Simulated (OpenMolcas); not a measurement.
## Multiconfigurational calculation, with input and output: Ni²⁺

- system: Ni²⁺, among 6 point charges of −1.6 e at 2.09 Å, octahedron (Oh), whose field is part of the energies.
- method: state-averaged CASSCF, active space 8 electrons in the shell 3d, basis ANO-RCC-VDZP, DKH2 scalar Hamiltonian, spin-orbit coupling by RASSI with atomic mean-field integrals (OpenMolcas)

Summary:

| quantity | value |
| --- | --- |
| outcome | converged |
| energy of the lowest spin-free term | −1523.06233 hartree |
| energy of the lowest spin-orbit level | −1523.06370 hartree |
| largest spread among components of a term | 0.0 cm⁻¹ |
| hardware | 1 thread of Arm Neoverse V1, 24 GiB of memory available, shared host |
| wall time | 5.9 s |

Remarks:

Without dynamic correlation the splittings between terms come out too large, often by 20 to 50 %. Caveats: point charges lack covalency, field too small at true ligand charges.

Input file:
```
&GATEWAY
Coord
1

Ni 0.0 0.0 0.0
Basis=ANO-RCC-VDZP
Group=XYZ
NoMove
AngMom=0.0 0.0 0.0
AMFI
XField
3 Angstrom 0
2.090000 0.000000 0.000000 -1.600000
0.000000 2.090000 0.000000 -1.600000
0.000000 0.000000 2.090000 -1.600000
&SEWARD
&RASSCF
FileOrb=start.orb
Symmetry=1
Spin=3
nActEl=8 0 0
Inactive=3 6
Ras2=5 0
CIRoot=10 10 1
SDav=10
CIMx=300
Iter=120 100
PrWF=0.3
OrbListing=Nothing
MaxOrb=0
>>> COPY $Project.JobIph JOB001
&RASSCF
FileOrb=start.orb
Symmetry=1
Spin=1
nActEl=8 0 0
Inactive=3 6
Ras2=5 0
CIRoot=15 15 1
SDav=15
CIMx=300
Iter=120 100
PrWF=0.3
OrbListing=Nothing
MaxOrb=0
>>> COPY $Project.JobIph JOB002
&RASSI
NrOfJobIphs=2 10 15
1 2 3 4 5 6 7 8 9 10
1 2 3 4 5 6 7 8 9 10 11 12 13 14 15
IphNames
JOB001
JOB002
EJob
SpinOrbit
DIPRint=1.0
SOCoupling=1000.0
Subsets=2
Property=9
'ANGMOM' 1 'ANGMOM' 2 'ANGMOM' 3 'MLTPL  1' 1 'MLTPL  1' 2 'MLTPL  1' 3
'AMFI' 1 'AMFI' 2 'AMFI' 3
SOProperty=3
'ANGMOM' 1 'ANGMOM' 2 'ANGMOM' 3
```

The file start.orb holds starting orbitals from an earlier step. A driver script formed the levels outside the program, from RASSI's spin-orbit matrix and the active-space energies, averaged over the components of each term or state.

Launched with:
```bash
OMP_NUM_THREADS=1 MOLCAS_MEM=1689 MOLCAS_PROJECT=a pymolcas a.inp > a.log  # once for each step of the input, in one work folder
```

Log (extracts):
```
--- SEWARD ---
Basis set label: NI.ANO-RCC...5S4P2D1F.

      Electronic valence basis set:
      ------------------
      Associated Effective Charge  28.000000 au
      Associated Actual Charge     28.000000 au
      Nuclear Model: Point charge

      Shell  nPrim  nBasis  Cartesian Spherical Contaminant
         s      21       5        X
         p      15       4        X
         d      10       2                 X
         f       6       1                 X
                  Relativistic Douglas-Kroll-Hess integrals:
                    - DKH order of Hamiltonian: 2
                    - DKH order of Properties : 0
                  Atomic mean-field integrals
--- RASSCF ---
Wave function specifications:
      -----------------------------

      Number of closed shell electrons          18
      Number of electrons in active shells       8
      Max number of holes in RAS1 space          0
      Max nr of electrons in RAS3 space          0
      Number of inactive orbitals                9
      Number of active orbitals                  5
      Number of secondary orbitals              20
      Spin quantum number                      1.0
      State symmetry                             1
Orbital specifications:
      -----------------------

      Symmetry species                           1   2
                                                ag  au
      Frozen orbitals                            0   0
      Inactive orbitals                          3   6
      Active orbitals                            5   0
      RAS1 orbitals                              0   0
      RAS2 orbitals                              5   0
      RAS3 orbitals                              0   0
      Secondary orbitals                         7  13
      Deleted orbitals                           0   0
      Number of basis functions                 15  19
      Number of CSFs                            10
      Number of root(s) required                10
      Iter CI   SX   CI       RASSCF       Energy    max ROT     max BLB   max BLB  Level Ln srch  Step   QN
          iter iter root      energy       change     param      element    value   shift minimum  type update
 Nr of preliminary CI iterations:   1
      Total energies have been shifted. Add                -1000.00 au
        1   1    6    0  -522.94169773    0.00E+00  -8.92E-02    8  15 1  3.33E-01*  0.07   0.00    SX    NO
        2   1    6    0  -522.96894132   -2.72E-02*  5.94E-02    5  11 2  2.78E-01*  0.38   0.00    SX    NO
        3   1    6    0  -522.99380727   -2.49E-02* -4.57E-02    5  11 2 -1.88E-01*  0.13   0.00    SX    NO
        4   1    6    0  -523.00028230   -6.48E-03*  3.83E-02    5  11 2  1.58E-01*  0.32   0.00    SX    NO
        5   1    5    0  -523.00803038   -7.75E-03* -1.54E-02    5  11 2 -1.27E-01*  0.16   0.57    LS   YES
        6   1    5    0  -523.01944580   -1.14E-02* -1.23E-03    4  10 2 -1.11E-02*  0.23   1.08    QN   YES
        7   1    4    0  -523.01950725   -6.15E-05* -1.20E-04    5  11 2 -6.16E-04*  0.23   1.04    QN   YES
        8   1    3    0  -523.01950761   -3.54E-07*  4.77E-05    5  12 1 -1.38E-04*  0.23   1.29    QN   YES
        9   1    4    0  -523.01950764   -3.17E-08* -4.53E-06    5  11 2  2.90E-05   0.23   1.06    QN   YES
       10   1    3    0  -523.01950764   -4.75E-10   8.27E-07    6  12 2  5.90E-06   0.23   1.17    QN   YES
      Convergence after 10 iterations
       11   1    3    0  -523.01950764   -1.64E-11   8.27E-07    4  11 1  3.11E-07   0.23   1.17    QN   YES
      Natural orbitals and occupation numbers for root  1
      sym 1:   2.000000   2.000000   1.000000   1.000000   2.000000
      Natural orbitals and occupation numbers for root  2
      sym 1:   1.244031   2.000000   1.244031   1.755969   1.755969
      Natural orbitals and occupation numbers for root  3
      sym 1:   1.891063   1.108937   1.891063   1.108937   2.000000
::    RASSCF root number  1 Total energy:  -1523.06232600
::    RASSCF root number  2 Total energy:  -1523.04874959
::    RASSCF root number  3 Total energy:  -1523.04874959
::    RASSCF root number  4 Total energy:  -1523.04874959
::    RASSCF root number  5 Total energy:  -1523.03806370
::    RASSCF root number  6 Total energy:  -1523.03806370
::    RASSCF root number  7 Total energy:  -1523.03806370
::    RASSCF root number  8 Total energy:  -1522.95743684
::    RASSCF root number  9 Total energy:  -1522.95743684
::    RASSCF root number 10 Total energy:  -1522.95743684
--- RASSCF ---
Wave function specifications:
      -----------------------------

      Number of closed shell electrons          18
      Number of electrons in active shells       8
      Max number of holes in RAS1 space          0
      Max nr of electrons in RAS3 space          0
      Number of inactive orbitals                9
      Number of active orbitals                  5
      Number of secondary orbitals              20
      Spin quantum number                      0.0
      State symmetry                             1
Orbital specifications:
      -----------------------

      Symmetry species                           1   2
                                                ag  au
      Frozen orbitals                            0   0
      Inactive orbitals                          3   6
      Active orbitals                            5   0
      RAS1 orbitals                              0   0
      RAS2 orbitals                              5   0
      RAS3 orbitals                              0   0
      Secondary orbitals                         7  13
      Deleted orbitals                           0   0
      Number of basis functions                 15  19
      Number of CSFs                            15
      Number of root(s) required                15
      Iter CI   SX   CI       RASSCF       Energy    max ROT     max BLB   max BLB  Level Ln srch  Step   QN
          iter iter root      energy       change     param      element    value   shift minimum  type update
 Nr of preliminary CI iterations:   1
      Total energies have been shifted. Add                -1000.00 au
        1   1    3    0  -522.93478570    0.00E+00   3.26E-03    6  13 1 -1.20E-02*  0.23   0.00    SX    NO
        2   1    5    0  -522.93485974   -7.40E-05* -1.88E-03    6  12 2 -1.06E-02*  0.22   0.00    SX    NO
        3   1    5    0  -522.93487729   -1.75E-05*  1.80E-03    6  12 2  6.99E-03*  0.23   0.00    SX    NO
        4   1    5    0  -522.93488892   -1.16E-05* -1.48E-03    6  12 2 -6.34E-03*  0.22   0.00    SX    NO
        5   1    5    0  -522.93489702   -8.10E-06*  6.81E-04    6  12 2  5.32E-03*  0.23   0.54    LS   YES
        6   1    3    0  -522.93491867   -2.16E-05*  8.29E-06    6  13 1 -3.76E-05   0.22   1.00    QN   YES
        7   1    3    0  -522.93491867   -1.87E-09  -1.94E-06    6  12 2 -9.64E-06   0.22   1.22    QN   YES
      Convergence after  7 iterations
        8   1    3    0  -522.93491867   -7.98E-11  -1.94E-06    5  12 1  4.01E-07   0.22   1.22    QN   YES
      Natural orbitals and occupation numbers for root  1
      sym 1:   1.731296   1.922057   1.201928   1.201928   1.942790
      Natural orbitals and occupation numbers for root  2
      sym 1:   1.808705   1.999467   1.201928   1.201928   1.787972
      Natural orbitals and occupation numbers for root  3
      sym 1:   1.700838   1.703411   1.999988   1.298817   1.296946
::    RASSCF root number  1 Total energy:  -1522.98063008
::    RASSCF root number  2 Total energy:  -1522.98063008
::    RASSCF root number  3 Total energy:  -1522.97139852
::    RASSCF root number  4 Total energy:  -1522.97139852
::    RASSCF root number  5 Total energy:  -1522.97139852
::    RASSCF root number  6 Total energy:  -1522.93763314
::    RASSCF root number  7 Total energy:  -1522.93478660
::    RASSCF root number  8 Total energy:  -1522.93478660
::    RASSCF root number  9 Total energy:  -1522.93478660
::    RASSCF root number 10 Total energy:  -1522.92990283
::    RASSCF root number 11 Total energy:  -1522.92990283
::    RASSCF root number 12 Total energy:  -1522.92705351
::    RASSCF root number 13 Total energy:  -1522.92705351
::    RASSCF root number 14 Total energy:  -1522.92705351
::    RASSCF root number 15 Total energy:  -1522.76536514
--- RASSI ---
SPIN-FREE ENERGIES:
  (Shifted by EMIN (a.u.) =      -1523.0623260044)

 SF State       Relative EMIN(au)   Rel lowest level(eV)    D:o, cm**(-1)      L_eff

     1             0.0000000000        0.0000000000              0.0000         3.0
     2             0.0135764100        0.3694329372           2979.6776         3.0
     3             0.0135764100        0.3694329372           2979.6776         3.0
     4             0.0135764100        0.3694329372           2979.6776         3.0
     5             0.0242623075        0.6602110196           5324.9610         3.0
     6             0.0242623075        0.6602110196           5324.9610         3.0
     7             0.0242623075        0.6602110196           5324.9610         3.0
    11             0.0816959240        2.2230593424          17930.1828         2.2
    12             0.0816959240        2.2230593424          17930.1828         2.2
    13             0.0909274796        2.4742627680          19956.2751         2.1
    14             0.0909274796        2.4742627680          19956.2751         2.1
    15             0.0909274796        2.4742627680          19956.2751         2.1
    10             0.1048891603        2.8541794544          23020.5098         1.0
     8             0.1048891603        2.8541794544          23020.5098         1.0
     9             0.1048891603        2.8541794544          23020.5098         1.0
    16             0.1246928690        3.3930658216          27366.9215         4.0
    17             0.1275394016        3.4705239194          27991.6632         4.0
    18             0.1275394016        3.4705239194          27991.6632         4.0
    19             0.1275394016        3.4705239194          27991.6632         4.0
    20             0.1324231739        3.6034181341          29063.5273         3.9
    21             0.1324231739        3.6034181341          29063.5273         3.9
    22             0.1352724965        3.6809521507          29688.8813         4.0
    23             0.1352724965        3.6809521507          29688.8813         4.0
    24             0.1352724965        3.6809521507          29688.8813         4.0
    25             0.2969608620        8.0807167156          65175.3757         0.1
     Dipole printing threshold changed to   1.00000000E+00
Eigenvalues of complex Hamiltonian:
   -----------------------------------
  (Shifted by EMIN (a.u.) =      -1523.0623260044)

 SO State       Relative EMIN(au)   Rel lowest level(eV)    D:o, cm**(-1)     J-value

     1            -0.0013724758        0.0000000000              0.0000         2.9
     2            -0.0013724758        0.0000000000              0.0000         2.8
     3            -0.0013724758        0.0000000000              0.0000         3.0
     4             0.0109151910        0.3343644487           2696.8312         2.8
     5             0.0109151910        0.3343644487           2696.8312         3.3
     6             0.0118343846        0.3593769806           2898.5708         2.3
     7             0.0118343846        0.3593769806           2898.5708         3.2
     8             0.0118343846        0.3593769806           2898.5708         3.2
     9             0.0147425811        0.4385130380           3536.8462         2.3
    10             0.0147425811        0.4385130380           3536.8462         2.3
    11             0.0147425811        0.4385130380           3536.8462         2.3
    12             0.0151203775        0.4487934027           3619.7629         2.4
    13             0.0195136358        0.5683400517           4583.9717         3.2
    14             0.0228180299        0.6582571957           5309.2023         2.6
    15             0.0228180299        0.6582571957           5309.2023         2.7
    16             0.0228180299        0.6582571957           5309.2023         2.7
    17             0.0271836322        0.7770512864           6267.3413         2.1
    18             0.0271836322        0.7770512864           6267.3413         1.9
    19             0.0271836322        0.7770512864           6267.3413         2.1
    20             0.0279345100        0.7974837116           6432.1399         1.7
    21             0.0279345100        0.7974837116           6432.1399         1.8
    22             0.0813541101        2.2511050831          18156.3870         1.2
    23             0.0813541101        2.2511050831          18156.3870         2.1
    24             0.0896512140        2.4768807821          19977.3908         1.1
    25             0.0896512140        2.4768807821          19977.3908         1.8
    26             0.0896512140        2.4768807821          19977.3908         1.8
    27             0.1040925752        2.8698502383          23146.9032         2.0
    28             0.1040925752        2.8698502383          23146.9032         1.0
    29             0.1049030467        2.8919042909          23324.7811         1.8
    30             0.1049030467        2.8919042909          23324.7811         1.1
    31             0.1049030467        2.8919042909          23324.7811         1.8
    32             0.1064436626        2.9338265850          23662.9072         0.7
    33             0.1064436626        2.9338265850          23662.9072         1.0
    34             0.1064436626        2.9338265850          23662.9072         0.7
    35             0.1076866795        2.9676507982          23935.7179         0.1
    36             0.1247906217        3.4330727764          27689.5993         3.2
    37             0.1276272348        3.5102609526          28312.1639         3.8
    38             0.1276272348        3.5102609526          28312.1639         3.8
    39             0.1276272348        3.5102609526          28312.1639         1.6
    40             0.1325505894        3.6442322547          29392.7154         3.4
    41             0.1325505894        3.6442322547          29392.7154         2.8
Weights of the five most important spin-orbit-free states for each spin-orbit state.

 SO State  Total energy (au)           Spin-free states, spin, and weights
 -------------------------------------------------------------------------------------------------------
    1        -0.001372       1 1.0  0.9213    2 1.0  0.0288    4 1.0  0.0245    3 1.0  0.0237    7 1.0  0.0005
    2        -0.001372       1 1.0  0.9213    4 1.0  0.0358    3 1.0  0.0259    2 1.0  0.0153    5 1.0  0.0004
    3        -0.001372       1 1.0  0.9213    2 1.0  0.0329    3 1.0  0.0274    4 1.0  0.0167    6 1.0  0.0004
    4         0.010915       3 1.0  0.4045    4 1.0  0.3354    2 1.0  0.1599    5 1.0  0.0473    7 1.0  0.0300
    5         0.010915       2 1.0  0.4399    4 1.0  0.2645    3 1.0  0.1954    6 1.0  0.0443    7 1.0  0.0359
    6         0.011834       4 1.0  0.3956    3 1.0  0.3902    2 1.0  0.1283    6 1.0  0.0334    7 1.0  0.0317
    7         0.011834       4 1.0  0.4296    2 1.0  0.3993    3 1.0  0.0852    7 1.0  0.0387    5 1.0  0.0260
    8         0.011834       3 1.0  0.4387    2 1.0  0.3865    4 1.0  0.0889    5 1.0  0.0391    6 1.0  0.0313
    9         0.014743       4 1.0  0.3355    2 1.0  0.2979    3 1.0  0.2347    1 1.0  0.0765    7 1.0  0.0187
   10         0.014743       4 1.0  0.4299    3 1.0  0.2793    2 1.0  0.1589    1 1.0  0.0765    7 1.0  0.0224
   11         0.014743       2 1.0  0.4114    3 1.0  0.3541    4 1.0  0.1026    1 1.0  0.0765    5 1.0  0.0214
   12         0.015120       4 1.0  0.3333    3 1.0  0.3333    2 1.0  0.3333    6 1.0  0.0000    7 1.0  0.0000
```

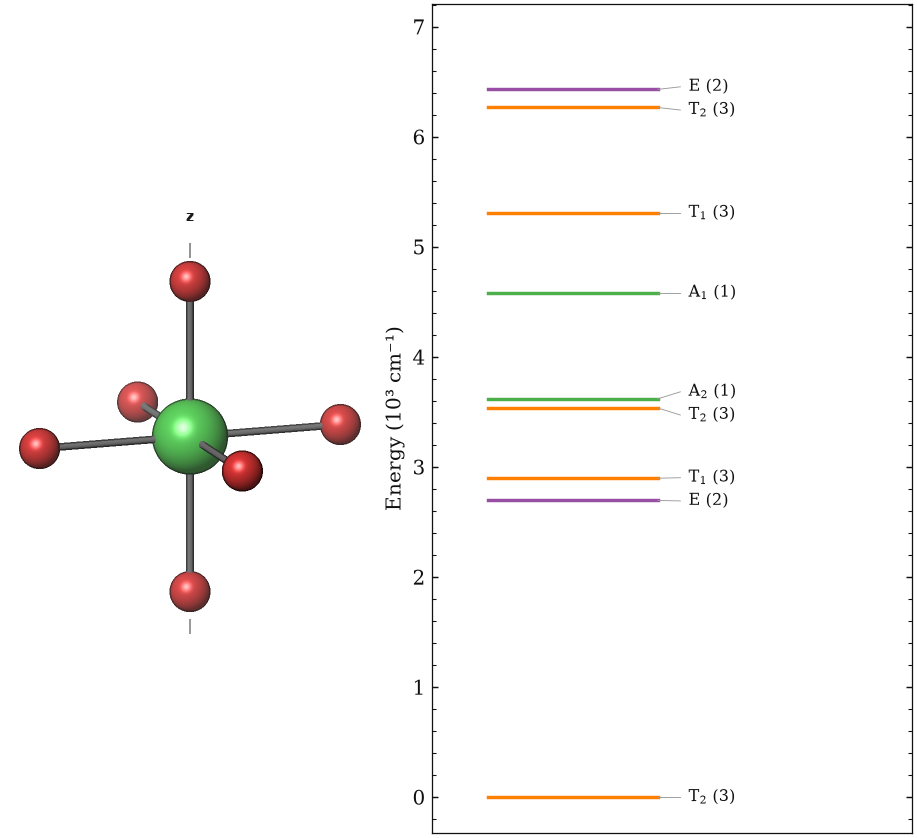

Fig. 1: Ni²⁺ (3d⁸) among 6 point charges of −1.6 e at 2.09 Å, arranged as: octahedron (Oh), with its levels. Labels give the representation in O, Td, D4 or D3 as the site allows (double group for half-integer spin) where it could be assigned and, in brackets, the degeneracy; spin-free states, where drawn, share the zero of the spin-orbit levels. The ground level is T₂, 3-fold degenerate, 100 % from states of spin multiplicity 3. The next level lies at 2,700 cm⁻¹ (E).
